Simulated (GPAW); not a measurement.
**Quasiparticle gap of BN (Fmm2) in GPAW**

Aim: the G0W0 gap of BN (Fmm2) on LDA, step by step.

Program: GPAW 26.7.0. Level of theory: LDA and many-body steps on it, plane waves. Results are calculated unless marked as measured.

### 1. Set-up

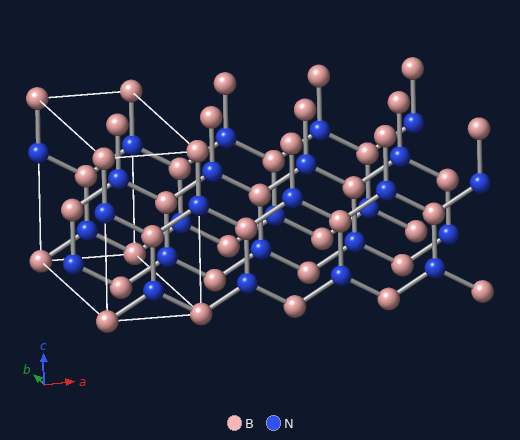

The cell as given, slightly off an axis (boron pink, nitrogen blue). 4×1×1 cells are drawn. This picture shows the conventional cell, with its axes. Some periodic images of atoms are drawn too.

The cell and positions are those that the Materials Project relaxed with its own functionals (PBE, PBE+U or r2SCAN), kept fixed. This is not the form that BN usually takes at ambient conditions.

### 2. Ground state

This step: GPAW 26.7.0; DFT, LDA, plane waves, PAW.

The ground-state density comes first.

Contents of run.py:

```python
import json
import numpy as np
from gpaw.mpi import world
from ase import Atoms
from gpaw import GPAW, PW, FermiDirac

atoms = Atoms(['B', 'N'],
    cell=[[0.0000000000, 3.4953158300, 2.1660912400],
      [1.2516321000, 0.0000000000, 2.1660912400],
      [1.2516321000, 3.4953158300, 0.0000000000]],
    scaled_positions=[[0.0000486500, 0.0000486500, 0.9999513500],
      [0.6666666667, 0.6666666667, 0.3333333333]],
    pbc=(True, True, True))
calc = GPAW(mode=PW(600),
    xc='LDA',
    kpts={'size': (12, 12, 12), 'gamma': True},
    occupations=FermiDirac(0.001),
    nbands=-7,
    convergence={'density': 1e-6, 'bands': -3},
    maxiter=100,
    txt='gs.txt')
atoms.calc = calc
res = {'energy': atoms.get_potential_energy()}
kpts = calc.get_ibz_k_points()
res['kpts'] = kpts
res['eigenvalues'] = [calc.get_eigenvalues(kpt=k) for k in range(len(kpts))]
res['n_electrons'] = calc.get_number_of_electrons()
calc.write('gs.gpw')

if world.rank == 0:
    with open('result.json', 'w') as f:
        json.dump(res, f, default=lambda x: x.tolist())
```

Started as:

```console
$ mpirun -n 4 gpaw python run.py
```

Numbers of over 12 decimals in the logs are rounded to 6 here.

The log of the run:

```text
__  _  _
 | _ |_)|_||  |
 |__||  | ||/\| - 26.7.0

Input parameters:
  mode=PW(ecut=600.0),
  convergence={'density': 1e-06, 'bands': -3},
  kpts=MonkhorstPack(size=(12, 12, 12), gamma=True),
  maxiter=100,
  nbands=-7,
  occupations=Occupations(name='fermi-dirac', width=0.001, fixmagmom=False),
  xc=XC(name='LDA')
  [... matrices ...]
Diagonalizing LCAO Hamiltonian
Converting LCAO to pw mode

       N

       B

Atoms  # Å, Bohr magnetons
|   | symbol |        x |        y |        z |    initial magnetic moments |
| 0 |      B | 1.251632 | 3.495316 | 0.000211 | ( 0.0000,  0.0000,  0.0000) |
| 1 |      N | 1.251632 | 3.495316 | 2.888122 | ( 0.0000,  0.0000,  0.0000) |

Unit cell  # Å
| periodic |        x |        y |        z |  lengths |    angles |
|      yes | 0.000000 | 3.495316 | 2.166091 | 4.112078 | 80.289625 |
|      yes | 1.251632 | 0.000000 | 2.166091 | 2.501706 | 36.845822 |
|      yes | 1.251632 | 3.495316 | 0.000000 | 3.712656 | 62.864553 |

Number of symmetries: 4
Symmetry operations  # r_c * U_cc + t_c -> r_c
|   | kind |            matrix            |
| 0 |  σ   |  1, 0, 0,  1, 0,-1,  1,-1, 0 |
| 1 |  E   |  1, 0, 0,  0, 1, 0,  0, 0, 1 |
| 2 |  C2  |  0, 1,-1,  1, 0,-1,  0, 0,-1 |
| 3 |  σ   |  0, 1,-1,  0, 1, 0, -1, 1, 0 |

BZ-sampling:
  Number of BZ points: 1728
  Number of IBZ points: 280

  Monkhorst-Pack size: [12, 12, 12]
  Monkhorst-Pack shift: [0.041667, 0.041667, 0.041667]

K-points  # in reciprocal-cell coordinates
|     |                                coordinates |     weight |
|   0 | ( -0.00000000,  -0.00000000,  -0.00000000) | 0.00057870 |
|   1 | ( -0.00000000,   0.08333333,   0.08333333) | 0.00115741 |
|   2 | ( -0.00000000,   0.16666667,   0.16666667) | 0.00115741 |
|   3 | ( -0.00000000,   0.25000000,   0.25000000) | 0.00115741 |
|   4 | ( -0.00000000,   0.33333333,   0.33333333) | 0.00115741 |
|   5 | ( -0.00000000,   0.41666667,   0.41666667) | 0.00115741 |
|   6 | ( -0.00000000,   0.50000000,   0.50000000) | 0.00057870 |
|   7 | (  0.08333333,  -0.41666667,   0.50000000) | 0.00115741 |
|   8 | (  0.08333333,  -0.00000000,   0.08333333) | 0.00115741 |
|   9 | (  0.08333333,   0.08333333,  -0.00000000) | 0.00115741 |
| ... |                                            |            |
| 279 | (  0.50000000,   0.50000000,   0.50000000) | 0.00231481 |

Plane wave coefficients: 650
Cutoff: 600.0 eV

Spin-components: 1 (collinear spins)
Bands:           11
Projectors:      10
Spin-degeneracy: 2
Datatype:        complex128

  Storage: CPU
  Wave functions: 30_800_000 bytes (7_700_000 per core)
  Projectors: 58_800_000 bytes (14_700_000 per core)
  [... matrices ...]
Parallelization:
  kpt:    4
  domain: 1
  band:   1

Density:
  Valence electrons: 8.0
  Components: 1
  Grid points: [24 24 24]
  Charge: 0.0  # |e|

Potential:
  Grid points: [24 24 24]

species:
  B:
    name:    Boron
    Z:       5.0
    valence: 3
    core:    2
    charge:  0.0  # [|e|]
    compensation charges:
      type: gauss
      rc: 0.20  # [Å]
      lmax: 2
    cutoffs:
      filter: 1.14  # [Å]
      core: 1.42  # [Å]
    projectors
    | kind |    occ | energy [eV] | rcut [Å] |
    |   2s |  2.000 |      -9.383 |    0.635 |
    |   2p |  1.000 |      -3.714 |    0.635 |
    |    s |        |      17.828 |    0.635 |
    |    p |        |      23.498 |    0.635 |
    |    d |        |       0.000 |    0.635 |

    Using partial waves for B as LCAO basis

  N:
    name:    Nitrogen
    Z:       7.0
    valence: 5
    core:    2
    charge:  0.0  # [|e|]
    compensation charges:
      type: gauss
      rc: 0.18  # [Å]
      lmax: 2
    cutoffs:
      filter: 1.11  # [Å]
      core: 0.96  # [Å]
    projectors
    | kind |    occ | energy [eV] | rcut [Å] |
    |   2s |  2.000 |     -18.420 |    0.603 |
    |   2p |  3.000 |      -7.237 |    0.529 |
    |    s |        |       8.791 |    0.603 |
    |    p |        |      19.974 |    0.529 |
    |    d |        |       0.000 |    0.577 |

    Using partial waves for N as LCAO basis

Reference energy: -2133.488728  # eV

eigensolver:
  PPCG
  Converge bands: -3
  niter=2

density mixing:
  MSR1-Mixer
  Pratt-step length: 0.05
  Maximum mixing coefficient: 0.75
  Old densities: 10
  SVD Regularization: 0.005
  Good broyden scale: 1.0
  Trust region scale: 1.0
  Backstep threshold: 4.0
  History deletion threshold: 6.0
  Fourier metric: weight=20.0, sigma=0.015

occupation numbers:
  Fermi-Dirac:
    width: 0.0010  # eV

poisson solver:
  ecut: 4800.0  # eV

xc functional:
  name: None

Initialization done in: 4.480 s

convergence criteria:
- Maximum integral of absolute [dens]ity change: 1e-06 electrons / valence electron
- Maximum [total energy] change in last 3 cyles: 0.0005 eV / valence electron
- Maximum integral of absolute [eigenst]ate change: 4e-08 eV^2 / valence electron
maximum number of iterations: 100

SCF iterations
|iter     |     time |      energy | eigst |  dens |
|iter:   1|  |  -20.881798 | +1.47 |       |
|iter:   2|  |  -20.542758 | +0.50 | -0.64 |
|iter:   3|  |  -19.199734 | -0.46 | -0.69 |
|iter:   4|  |  -19.165352 | -2.04 | -1.34 |
|iter:   5|  |  -19.161682 | -2.83 | -1.73 |
|iter:   6|  |  -19.161602c| -4.02 | -2.34 |
|iter:   7|  |  -19.161602c| -6.00 | -3.52 |
|iter:   8|  |  -19.161602c| -7.53c| -4.11 |
|iter:   9|  |  -19.161602c| -8.32c| -5.45 |
|iter:  10|  |  -19.161602c| -9.23c| -6.13c|

Converged in 10 steps
SCF loop duration: 84.133 s (8.413 s/step)
Energy contributions relative to reference atoms: (reference = -2133.488728)
  [... matrices ...]
Energy contributions:
  Kinetic:          16.915594
  Coulomb:         -16.914053
  Zero:             -0.003078
  External:          0.000000
  Xc:              -19.160065
  Entropy:          -0.000000
  Spinorbit:         0.000000
  ----------------------------
  Free energy:     -19.161602
  Extrapolated:    -19.161602

dipole moment: (0.000001, 0.000004, -5.737950)  # |e|*Ang

Fermi level: 3.926
Eigenvalues  # (at kpt = [-0.000, -0.000, -0.000])
| band index |      eig [eV] | occ [0-2] |
|          0 |       -14.313 |     2.000 |
|          1 |        -1.146 |     2.000 |
|          2 |         1.945 |     2.000 |
|          3 |         1.957 |     2.000 |
|          4 |         7.884 |     0.000 |
|          5 |        14.774 |     0.000 |
|          6 |        14.834 |     0.000 |
|          7 |        16.173 |     0.000 |
|          8 |        17.849 |     0.000 |
|          9 |        28.697 |     0.000 |
|         10 |        29.661 |     0.000 |

Gap: 3.651 eV
Transition (v -> c):
  (s=0, k=256, n=3, [0.50, 0.33, -0.17]) -> (s=0, k=6, n=4, [-0.00, 0.50, 0.50])
Direct/indirect transitions are different
Direct gap: 4.409 eV
Transition at: (s=0, k=4, n=3, [-0.00, 0.33, 0.33])
# Writing to gs.gpw (mode='')
  [... matrices ...]
```

Run time: 92 s. Hardware: 4 MPI ranks of Arm Neoverse N1, shared host; peak memory 0.67 GiB; 3.6 min of CPU time.

Numbers from this step:

| Item | Value |
| --- | --- |
| total energy | -19.16 eV |
| gap | 3.651 eV |
| k of the valence top | 0.5, 0.3333, -0.1667 |
| k of the conduction bottom | 0, 0.5, 0.5 |
| least direct gap | 4.409 eV |

The gap is indirect, with the least direct gap 0.76 eV higher.

### 3. Bands along the symmetry lines

Levels along a band path, at the cheap level, show where the edges lie and whether the meshes to come will hold them.

Contents of run.py:

```python
import json
import numpy as np
from gpaw.mpi import world
from gpaw import GPAW

path = [[0.000000, 0.000000, 0.000000],
    [0.062500, 0.000000, 0.062500],
    [0.125000, 0.000000, 0.125000],
    [0.187500, 0.000000, 0.187500],
    [0.250000, 0.000000, 0.250000],
    [0.312500, 0.000000, 0.312500],
    [0.375000, 0.000000, 0.375000],
    [0.437500, 0.000000, 0.437500],
    [0.500000, 0.000000, 0.500000],
    [0.562500, 0.062500, 0.500000],
    [0.625000, 0.125000, 0.500000],
    [0.687500, 0.187500, 0.500000],
    [0.750000, 0.250000, 0.500000],
    [0.812500, 0.312500, 0.500000],
    [0.875000, 0.375000, 0.500000],
    [0.937500, 0.437500, 0.500000],
    [1.000000, 0.500000, 0.500000],
    [0.937500, 0.500000, 0.437500],
    [0.875000, 0.500000, 0.375000],
    [0.812500, 0.500000, 0.312500],
    [0.750000, 0.500000, 0.250000],
    [0.687500, 0.500000, 0.187500],
    [0.625000, 0.500000, 0.125000],
    [0.562500, 0.500000, 0.062500],
    [0.500000, 0.500000, 0.000000],
    [0.437500, 0.437500, 0.000000],
    [0.375000, 0.375000, 0.000000],
    [0.312500, 0.312500, 0.000000],
    [0.250000, 0.250000, 0.000000],
    [0.187500, 0.187500, 0.000000],
    [0.125000, 0.125000, 0.000000],
    [0.062500, 0.062500, 0.000000],
    [0.000000, 0.000000, 0.000000],
    [0.000000, 0.045691, 0.045691],
    [0.000000, 0.091382, 0.091382],
    [0.000000, 0.137073, 0.137073],
    [0.000000, 0.182764, 0.182764],
    [0.000000, 0.228455, 0.228455],
    [0.000000, 0.274146, 0.274146],
    [0.000000, 0.319838, 0.319838],
    [0.000000, 0.365529, 0.365529],
    [1.000000, 0.634471, 0.634471],
    [1.000000, 0.617662, 0.617662],
    [1.000000, 0.600854, 0.600854],
    [1.000000, 0.584045, 0.584045],
    [1.000000, 0.567236, 0.567236],
    [1.000000, 0.550427, 0.550427],
    [1.000000, 0.533618, 0.533618],
    [1.000000, 0.516809, 0.516809],
    [1.000000, 0.500000, 0.500000],
    [0.500000, 0.000000, 0.500000],
    [0.500000, 0.037677, 0.537677],
    [0.500000, 0.075354, 0.575354],
    [0.500000, 0.113031, 0.613031],
    [0.500000, 0.150707, 0.650707],
    [0.500000, 0.188384, 0.688384],
    [0.500000, 0.226061, 0.726061],
    [0.500000, 0.263738, 0.763738],
    [0.500000, 0.301415, 0.801415],
    [0.500000, 0.698585, 0.198585],
    [0.500000, 0.673762, 0.173762],
    [0.500000, 0.648939, 0.148939],
    [0.500000, 0.624116, 0.124116],
    [0.500000, 0.599293, 0.099293],
    [0.500000, 0.574469, 0.074469],
    [0.500000, 0.549646, 0.049646],
    [0.500000, 0.524823, 0.024823],
    [0.500000, 0.500000, 0.000000],
    [0.000000, 0.000000, 0.000000],
    [0.062500, 0.062500, 0.062500],
    [0.125000, 0.125000, 0.125000],
    [0.187500, 0.187500, 0.187500],
    [0.250000, 0.250000, 0.250000],
    [0.312500, 0.312500, 0.312500],
    [0.375000, 0.375000, 0.375000],
    [0.437500, 0.437500, 0.437500],
    [0.500000, 0.500000, 0.500000]]
calc = GPAW('gs.gpw').fixed_density(kpts=path,
    symmetry='off',
    nbands=14,
    convergence={'bands': 10},
    txt='bands.txt')
res = {}
kpts = calc.get_ibz_k_points()
res['kpts'] = kpts
res['eigenvalues'] = [calc.get_eigenvalues(kpt=k) for k in range(len(kpts))]
res['n_electrons'] = calc.get_number_of_electrons()

if world.rank == 0:
    with open('result.json', 'w') as f:
        json.dump(res, f, default=lambda x: x.tolist())
```

Started as:

```console
$ mpirun -n 4 gpaw python run.py
```

The log of the run:

```text
Diagonalizing LCAO Hamiltonian
Converting LCAO to pw mode
convergence criteria:
- Maximum integral of absolute [eigenst]ate change: 4e-08 eV^2 / valence electron
maximum number of iterations: 100

SCF iterations
|iter     |     time |      energy | eigst |  dens |
|iter:   1|  |             | +2.16 |       |
|iter:   2|  |             | +0.78 |       |
|iter:   3|  |             | -0.86 |       |
|iter:   4|  |             | -2.49 |       |
|iter:   5|  |             | -4.20 |       |
|iter:   6|  |             | -5.77 |       |
|iter:   7|  |             | -7.29 |       |
|iter:   8|  |             | -8.21c|       |
SCF steps: 8
  __  _  _
 | _ |_)|_||  |
 |__||  | ||/\| - 26.7.0

Input parameters:
  mode=PW(ecut=600.0),
  convergence={'bands': 10},
  gpts=array([24, 24, 24]),
  kpts=KPoints(kpts=array([[0.      , 0.      , 0.      ],
         [0.0625  , 0.      , 0.0625  ],
         [0.125   , 0.      , 0.125   ],
         [0.1875  , 0.      , 0.1875  ],
[...]
[0.      , 0.045691, 0.045691],
         [0.      , 0.091382, 0.091382],
         [0.      , 0.137073, 0.137073],
[...]
[0.5     , 0.549646, 0.049646],
         [0.5     , 0.524823, 0.024823],
[...]
[0.375   , 0.375   , 0.375   ],
         [0.4375  , 0.4375  , 0.4375  ],
         [0.5     , 0.5     , 0.5     ]])),
  maxiter=100,
  nbands=14,
  occupations=Occupations(name='fermi-dirac', width=0.001, fixmagmom=False),
  parallel={},
  symmetry=Symmetry(point_group=False, time_reversal=False),
  xc=XC(name='LDA')
```

Wall time 50 s (4 MPI ranks); peak memory 0.68 GiB.

Numbers from this step:

- gap: 3.579 eV
- k of the valence top: 0.5, 0.6489, 0.1489
- k of the conduction bottom: 1, 0.5, 0.5
- least direct gap: 4.419 eV

The gap is 3.579 eV, −0.073 eV from the run before at this level.

Electronic bands along the path, in eV, zero at the top of the highest filled band; v1 is the highest filled band, c1 the lowest empty one:

| point | v4 | v3 | v2 | v1 | c1 | c2 | c3 | c4 |
| --- | --- | --- | --- | --- | --- | --- | --- | --- |
| Γ | -17.75 | -4.59 | -1.50 | -1.48 | 4.44 | 11.33 | 11.39 | 12.73 |
| Y | -17.54 | -6.30 | -1.51 | -1.48 | 9.20 | 11.29 | 11.36 | 11.88 |
| T | -14.48 | -8.93 | -4.33 | -1.56 | 3.58 | 9.81 | 14.03 | 18.20 |
| Z | -14.59 | -9.12 | -4.30 | -0.59 | 5.58 | 9.26 | 11.74 | 13.35 |
| Γ | -17.75 | -4.59 | -1.50 | -1.48 | 4.44 | 11.33 | 11.39 | 12.73 |
| Σ0 | -13.98 | -8.24 | -6.90 | -0.60 | 3.99 | 11.91 | 13.30 | 16.92 |
| jump to U0 | -13.98 | -8.24 | -6.90 | -0.60 | 3.99 | 11.91 | 13.30 | 16.92 |
| T | -14.48 | -8.93 | -4.33 | -1.56 | 3.58 | 9.81 | 14.03 | 18.20 |
| jump to Y | -17.54 | -6.30 | -1.51 | -1.48 | 9.20 | 11.29 | 11.36 | 11.88 |
| C0 | -14.04 | -8.19 | -7.02 | -0.50 | 4.80 | 12.72 | 13.28 | 14.46 |
| jump to A0 | -14.04 | -8.19 | -7.02 | -0.50 | 4.80 | 12.72 | 13.28 | 14.46 |
| Z | -14.59 | -9.12 | -4.30 | -0.59 | 5.58 | 9.26 | 11.74 | 13.35 |
| jump to Γ | -17.75 | -4.59 | -1.50 | -1.48 | 4.44 | 11.33 | 11.39 | 12.73 |
| L | -14.54 | -9.03 | -4.30 | -1.10 | 4.39 | 9.72 | 12.88 | 15.16 |

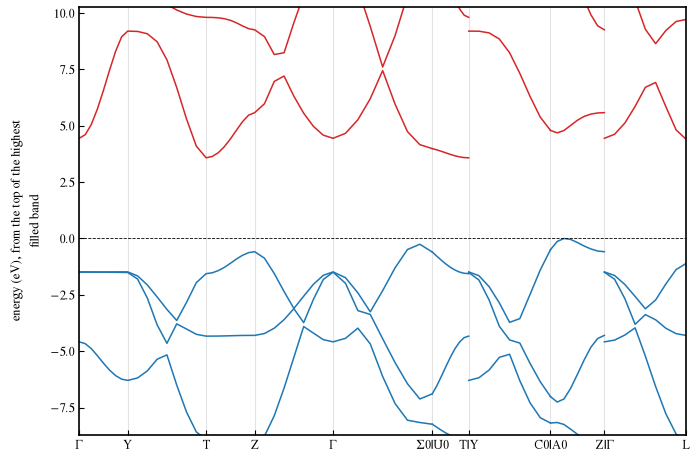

Electronic bands along the path; lines of filled and empty bands in two colours.

### 4. Empty states on the mesh, 6×6×6 mesh, 97 bands

The sums over transitions need many empty states on a uniform mesh; this step solves for them.

Contents of run.py:

```python
import json
import numpy as np
from gpaw.mpi import world
from gpaw import GPAW

calc = GPAW('gs.gpw').fixed_density(kpts={'size': (6, 6, 6), 'gamma': True},
    parallel={'domain': 1, 'band': 1},
    txt='nscf.txt')
calc.diagonalize_full_hamiltonian(nbands=97)
calc.write('full.gpw', mode='all')
res = {}
kpts = calc.get_ibz_k_points()
res['kpts'] = kpts
res['eigenvalues'] = [calc.get_eigenvalues(kpt=k) for k in range(len(kpts))]
res['n_electrons'] = calc.get_number_of_electrons()

if world.rank == 0:
    with open('result.json', 'w') as f:
        json.dump(res, f, default=lambda x: x.tolist())
```

Started as:

```console
$ mpirun -n 4 gpaw python run.py
```

The log of the run:

```text
Diagonalizing LCAO Hamiltonian
Converting LCAO to pw mode
convergence criteria:
- Maximum integral of absolute [eigenst]ate change: 4e-08 eV^2 / valence electron
maximum number of iterations: 100

SCF iterations
|iter     |     time |      energy | eigst |  dens |
|iter:   1|  |             | +1.67 |       |
|iter:   2|  |             | +0.68 |       |
|iter:   3|  |             | -1.06 |       |
|iter:   4|  |             | -2.68 |       |
|iter:   5|  |             | -4.26 |       |
|iter:   6|  |             | -5.67 |       |
|iter:   7|  |             | -7.03 |       |
|iter:   8|  |             | -7.95c|       |
SCF steps: 8
  __  _  _
 | _ |_)|_||  |
 |__||  | ||/\| - 26.7.0

Input parameters:
  mode=PW(ecut=600.0),
  convergence={'density': 1e-06, 'bands': -3},
  gpts=array([24, 24, 24]),
  kpts=MonkhorstPack(size=(6, 6, 6), gamma=True),
  maxiter=100,
  nbands=11,
  occupations=Occupations(name='fermi-dirac', width=0.001, fixmagmom=False),
  parallel={'domain': 1, 'band': 1},
  xc=XC(name='LDA')
Matrix size: 634x634
# Writing to full.gpw (mode='all')
  [... matrices ...]

timing:  # [seconds]
  Total: 14.988  # ━━━━━━━━━━━━━━━━━━━━━━━━━━━━━━━━━━━━━━━━━━━━━━━━━━━━━━━━━━
```

The job ended after 95 s (4 MPI ranks; peak memory 0.83 GiB; 2.3 min of CPU time).

Numbers from this step:

```
gap                                                           : 3.651 eV
k of the valence top                                          : 0.5, 0.3333, -0.1667
k of the conduction bottom                                    : 0, 0.5, 0.5
least direct gap                                              : 4.409 eV
k points computed                                             : 46
lowest point of the top converged band, above the valence top : 146.1959 eV
```

On this mesh the gap is 3.651 eV.

(Continued in part 2 of 2.)

[Paths, hosts, dates, memory and timing lines, banners, echoed tables and standing remarks are left out of the program output.]

[Logs are printed without paths, hosts, clocks, repeated set-up lines and the standing remarks that a program may print on its own settings, such as how far it seeks lower states.]

[Runs of the session that timed out or met a known fault of the program may be left out.]

[Hosts, paths, dates, database ids (printed as entryN), source tags and the programs' standing remarks are cut or masked in the printed files.]
